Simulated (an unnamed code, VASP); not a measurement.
**Cross-check of NbAs2 between VASP and the unnamed code**

One calculation is typed for both programs; each brings its own data sets and cutoff. How far apart do they land?

Method: plane waves, with VASP 6.6.1 beside it; relaxation of cell and atoms at r2SCAN and relaxation of cell and atoms at r2SCAN with rVV10, in the unnamed code.

The database entry behind the starting cell differs from later determinations by our own check (b about 0.4 % long), so it need not match the best structure at ambient conditions.

## 1. The structure

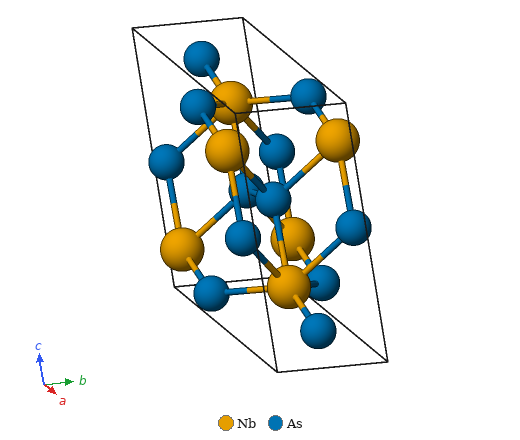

The starting structure, seen from a free direction (niobium orange, arsenic blue). This picture shows the conventional cell, with its axes. Some periodic images of atoms are drawn too.

As a file:

```cif
data_structure
_symmetry_space_group_name_H-M 'P 1'
_symmetry_Int_Tables_number 1
_cell_length_a 4.9823
_cell_length_b 4.9823
_cell_length_c 7.7990
_cell_angle_alpha 117.503
_cell_angle_beta 117.503
_cell_angle_gamma 39.852
_cell_volume 108.06
loop_
_atom_site_label
_atom_site_type_symbol
_atom_site_fract_x
_atom_site_fract_y
_atom_site_fract_z
_atom_site_occupancy
Nb1 Nb 0.15740 0.15740 0.19650 1
Nb2 Nb 0.84260 0.84260 0.80350 1
As3 As 0.40590 0.40590 0.10840 1
As4 As 0.59410 0.59410 0.89160 1
As5 As 0.86000 0.86000 0.47200 1
As6 As 0.14000 0.14000 0.52800 1
```

## 2. VASP: relaxation of cell and atoms, r2SCAN

The relaxed volume is the usual yardstick between codes: its relative difference is about their pressure difference at one cell divided by the bulk modulus.

Lines of VASP's logs that name or quote its potential files are left out.

The input, INCAR:

```
SYSTEM = NbAs2
PREC = Accurate
ENCUT = 520
EDIFF = 1E-06
NELM = 100
ISMEAR = -1
SIGMA = 0.05
LREAL = .FALSE.
ALGO = Normal
METAGGA = R2SCAN
LASPH = .TRUE.
NBANDS = 29
LORBIT = 11
LWAVE = .FALSE.
LCHARG = .FALSE.
KPAR = 4
IBRION = 2
NSW = 60
ISIF = 3
EDIFFG = -0.01
```

The input, POSCAR:

```
NbAs2
1.0
    4.6840000000     -1.6980000000      0.0000000000
    4.6840000000      1.6980000000      0.0000000000
   -3.8309299028      0.0000000000      6.7932596800
Nb As
2 4
Direct
    0.1574000000      0.1574000000      0.1965000000
    0.8426000000      0.8426000000      0.8035000000
    0.4059000000      0.4059000000      0.1084000000
    0.5941000000      0.5941000000      0.8916000000
    0.8600000000      0.8600000000      0.4720000000
    0.1400000000      0.1400000000      0.5280000000
```

The input, KPOINTS:

```
Automatic mesh
0
Gamma
6 6 3
0 0 0
```

PAW data sets: Nb_sv and As (PBE family, release 64).

Launch:

```sh
$ mpirun -np 4 vasp_std
```

Numbers of over 12 decimals in the logs are rounded to 6 here.

Log:

```text
[banner, memory and clock lines left out]
running    4 mpi-ranks, on    1 nodes
 distrk:  each k-point on    1 cores,    4 groups
 distr:  one band on    1 cores,    1 groups

 POSCAR found type information on POSCAR NbAs
 POSCAR found :  2 types and       6 ions
|                                                                             |
|               ----> ADVICE to this user running VASP <----                  |
|                                                                             |
|     You enforced a specific xc type in the INCAR file but a different       |
|     [... a line on the potential file left out ...]
|     I HOPE YOU KNOW WHAT YOU ARE DOING!                                     |
|                                                                             |

 LDA part: xc-table for (None), standard interpolation
 POSCAR, INCAR and KPOINTS ok, starting setup
 FFT: planning ... GRIDC
 FFT: planning ... GRID_SOFT
 FFT: planning ... GRID
 WAVECAR not read
 entering main loop
       N       E                     dE             d eps       ncg     rms          rms(c)
DAV:   1     0.341906689050E+03    0.34191E+03   -0.23860E+04  1972   0.156E+03
DAV:   2    -0.879437165577E+02   -0.42985E+03   -0.41710E+03  2523   0.523E+02
DAV:   3    -0.124580398906E+03   -0.36637E+02   -0.35672E+02  3272   0.114E+02
DAV:   4    -0.128255678835E+03   -0.36753E+01   -0.36526E+01  3192   0.297E+01
DAV:   5    -0.128368547734E+03   -0.11287E+00   -0.11261E+00  3228   0.543E+00    0.147E+01
DAV:   6    -0.112067659972E+03    0.16301E+02   -0.11197E+01  3360   0.296E+01    0.377E+00
DAV:   7    -0.112138704716E+03   -0.71045E-01   -0.42045E-01  2608   0.436E+00    0.233E+00
DAV:   8    -0.112174036299E+03   -0.35332E-01   -0.12167E-01  2712   0.269E+00    0.577E-01
DAV:   9    -0.112178687334E+03   -0.46510E-02   -0.18700E-02  3694   0.851E-01    0.285E-01
DAV:  10    -0.112179227956E+03   -0.54062E-03   -0.15601E-03  2504   0.255E-01    0.124E-01
DAV:  11    -0.112179417087E+03   -0.18913E-03   -0.34807E-04  2689   0.147E-01    0.365E-02
DAV:  12    -0.112179421297E+03   -0.42100E-05   -0.48883E-05  3496   0.453E-02    0.849E-03
DAV:  13    -0.112179422037E+03   -0.73975E-06   -0.65155E-06  2419   0.201E-02
   1 F= -.11217942E+03 E0= -.11217708E+03  d E =-.112179E+03
[... from here on, the cycles between the ionic steps are left out ...]
   2 F= -.11218146E+03 E0= -.11217909E+03  d E =-.204175E-02
   3 F= -.11218451E+03 E0= -.11218214E+03  d E =-.508683E-02
   4 F= -.11218728E+03 E0= -.11218495E+03  d E =-.277080E-02
   5 F= -.11218752E+03 E0= -.11218522E+03  d E =-.301233E-02
   6 F= -.11218779E+03 E0= -.11218550E+03  d E =-.266227E-03
   7 F= -.11218783E+03 E0= -.11218556E+03  d E =-.312349E-03
   8 F= -.11218798E+03 E0= -.11218567E+03  d E =-.145752E-03
   9 F= -.11218798E+03 E0= -.11218566E+03  d E =-.147909E-03
 curvature:  -1.05 expect dE=-0.382E-04 dE for cont linesearch -0.195E-08
 trial: gam= 0.14171 g(F)=  0.179E-04 g(S)=  0.184E-04 ort = 0.857E-06 (trialstep = 0.113E+01)
 search vector abs. value=  0.445E-04
 bond charge predicted
       N       E                     dE             d eps       ncg     rms          rms(c)
DAV:   1    -0.112188059384E+03   -0.77935E-04   -0.64773E-03  2536   0.769E-01    0.760E-02
DAV:   2    -0.112188014044E+03    0.45340E-04   -0.80205E-04  3008   0.249E-01    0.288E-02
DAV:   3    -0.112187999416E+03    0.14628E-04   -0.37764E-05  2526   0.454E-02    0.163E-02
DAV:   4    -0.112187995530E+03    0.38860E-05   -0.35209E-05  3640   0.372E-02    0.912E-03
DAV:   5    -0.112187995067E+03    0.46317E-06   -0.13131E-06  1559   0.978E-03
  10 F= -.11218800E+03 E0= -.11218567E+03  d E =-.136126E-04
 trial-energy change:   -0.000014  1 .order   -0.000016   -0.000041    0.000009
 step:   0.9378(harm=  0.9378)  dis= 0.00066  next Energy=  -112.187999 (dE=-0.171E-04)
 reached required accuracy - stopping structural energy minimisation
```

Parts of OUTCAR (step 2):

```text
ion  position               nearest neighbor table
   1  0.157  0.157  0.197-   5 2.66   5 2.66   6 2.67   3 2.70   3 2.70   3 2.73   4 2.74   4 2.74
                             2 3.04
   2  0.843  0.843  0.803-   6 2.66   6 2.66   5 2.67   4 2.70   4 2.70   4 2.73   3 2.74   3 2.74
                             1 3.04
   3  0.406  0.406  0.108-   1 2.70   1 2.70   1 2.73   2 2.74   2 2.74
   4  0.594  0.594  0.892-   2 2.70   2 2.70   2 2.73   1 2.74   1 2.74
   5  0.860  0.860  0.472-   6 2.44   1 2.66   1 2.66   2 2.67   6 2.86   6 2.86
   6  0.140  0.140  0.528-   5 2.44   2 2.66   2 2.66   1 2.67   5 2.86   5 2.86

  LATTYP: Found a base centered monoclinic cell.
 ALAT       =     9.3680000000
 B/A-ratio  =     0.3625106746
 C/A-ratio  =     0.8325149445
 COS(beta)  =    -0.4912078347

 Subroutine GETGRP returns: Found  4 space group operations
 (whereof  4 operations were pure point group operations)

The static configuration has the point symmetry C_2h.

 Found     34 irreducible k-points:

   k-points           NKPTS =     34   k-points in BZ     NKDIM =     34   number of bands    NBANDS=     29

   dimension x,y,z NGX =    40 NGY =   40 NGZ =   60
   dimension x,y,z NGXF=    80 NGYF=   80 NGZF=  120

   ENCUT  =  520.0 eV  38.22 Ry    6.18 a.u.   9.26  9.26 14.50*2*pi/ulx,y,z

   NELECT =      46.0000    total number of electrons

 k-points in reciprocal lattice and weights: Automatic mesh
   0.00000000  0.00000000  0.00000000       0.009
   0.16666667  0.00000000  0.00000000       0.037
   0.33333333  0.00000000  0.00000000       0.037
   0.50000000  0.00000000  0.00000000       0.019
   0.16666667  0.16666667  0.00000000       0.019
   0.33333333  0.16666667  0.00000000       0.037
   0.50000000  0.16666667  0.00000000       0.037
  -0.33333333  0.16666667 -0.00000000       0.037
  -0.16666667  0.16666667  0.00000000       0.019
[...]
-0.16666667 -0.33333333  0.33333333       0.037
  -0.16666667 -0.16666667  0.33333333       0.019

 average (electrostatic) potential at core
       1 -86.1024       2 -86.1024       3 -50.8412       4 -50.8412       5 -51.0930
       6 -51.0930

 E-fermi :   7.9787

 k-point     1 :       0.0000    0.0000    0.0000
  band No.  band energies     occupation
    ...
     19       6.1234      2.00000
     20       6.2019      2.00000
     21       6.8772      2.00000
     22       7.0221      2.00000
     23       7.7303      1.98618
     24       8.8643      0.00000
     25       9.3716      0.00000
     26       9.9144      0.00000
     27      10.9326      0.00000
     28      11.2080      0.00000
    ...

 k-point     2 :       0.1667    0.0000    0.0000
  band No.  band energies     occupation
    ...
     19       5.8125      2.00000
     20       6.0722      2.00000
     21       6.4409      2.00000
     22       6.6423      2.00000
     23       7.5167      1.99981
     24       9.1190      0.00000
     25       9.2419      0.00000
     26      10.0293      0.00000
     27      10.4618      0.00000
     28      11.0635      0.00000
    ...

 k-point     3 :       0.3333    0.0000    0.0000
  band No.  band energies     occupation
    ...
     19       5.5034      2.00000
     20       6.0051      2.00000
     21       6.1832      2.00000
     22       6.2418      2.00000
     23       6.8710      2.00000
     24       9.3459      0.00000
     25       9.6184      0.00000
     26      10.2041      0.00000
     27      10.4940      0.00000
     28      10.9090      0.00000
    ...

  Total       -0.0433906     -0.0040956     -0.0151401      0.0000000      0.0000000     -0.0030808
  in kB       -0.6363700     -0.0600661     -0.2220457      0.0000000      0.0000000     -0.0451836
  external PRESSURE =      -0.3061606 kB  Pullay stress =       0.0000000 kB

  energy-cutoff  :      520.00
  volume of cell :      109.24
      direct lattice vectors                 reciprocal lattice vectors
     4.689615829 -1.707335204 -0.007562366     0.106715482 -0.292854033  0.060115388
     4.689615829  1.707335204 -0.007562366     0.106715482  0.292854033  0.060115388
    -3.846480485  0.000000000  6.828185460     0.000236379  0.000000000  0.146584951

 POSITION                                       TOTAL-FORCE (eV/Angst)
 -----------------------------------------------------------------------------------
      0.72018      0.00000      1.34048        -0.004922      0.000000     -0.003505
      4.81257      0.00000      5.47258         0.004922      0.000000      0.003505
      3.39588      0.00000      0.71200        -0.001180      0.000000     -0.000564
      2.13687      0.00000      6.10106         0.001180      0.000000      0.000564
      6.24669      0.00000      3.20581        -0.001169      0.000000     -0.002579
     -0.71394      0.00000      3.60725         0.001169      0.000000      0.002579
 -----------------------------------------------------------------------------------
    total drift:                                0.000000      0.000000     -0.000000

  FREE ENERGIE OF THE ION-ELECTRON SYSTEM (eV)
  ---------------------------------------------------
  free  energy   TOTEN  =      -112.1879950668 eV

  energy  without entropy=     -112.1833391527  energy(sigma->0) =     -112.18566711

 reached required accuracy - stopping structural energy minimisation

 total charge
# of ion       s       p       d       tot
------------------------------------------
    1        2.155   6.019   2.422  10.596
    2        2.155   6.019   2.422  10.596
    3        1.228   1.560   0.057   2.845
    4        1.228   1.560   0.057   2.845
    5        1.237   1.528   0.064   2.829
    6        1.237   1.528   0.064   2.829
--------------------------------------------------
tot          9.239  18.214   5.086  32.539

[... 3 further parts left out ...]
```

CONTCAR:

```
NbAs2
   1.00000000000000
     4.6896158289160521   -1.7073352041687286   -0.0075623658885183
     4.6896158289160521    1.7073352041687286   -0.0075623658885183
    -3.8464804850229144    0.0000000000000000    6.8281854603006726
  Nb              As
     2     4
Direct
     0.1574379272041679    0.1574379272041679    0.1966648433062263
     0.8425620727958321    0.8425620727958321    0.8033351566937738
     0.4051953124038148    0.4051953124038148    0.1051715468419314
     0.5948046875961852    0.5948046875961852    0.8948284531580687
     0.8593375132175666    0.8593375132175666    0.4714006413624569
     0.1406624867824334    0.1406624867824334    0.5285993586375433
```

(Part 1 of 2 ends here.)

[Lines on the potential files, build, host, timing and source positions are cut from VASP's logs without a mark.]

[Logs are printed without paths, hosts, clocks, repeated set-up lines and the standing remarks that a program may print on its own settings, such as how far it seeks lower states.]

[Hosts, paths, dates, database ids (printed as entryN), source tags and the programs' standing remarks are cut or masked in the printed files.]
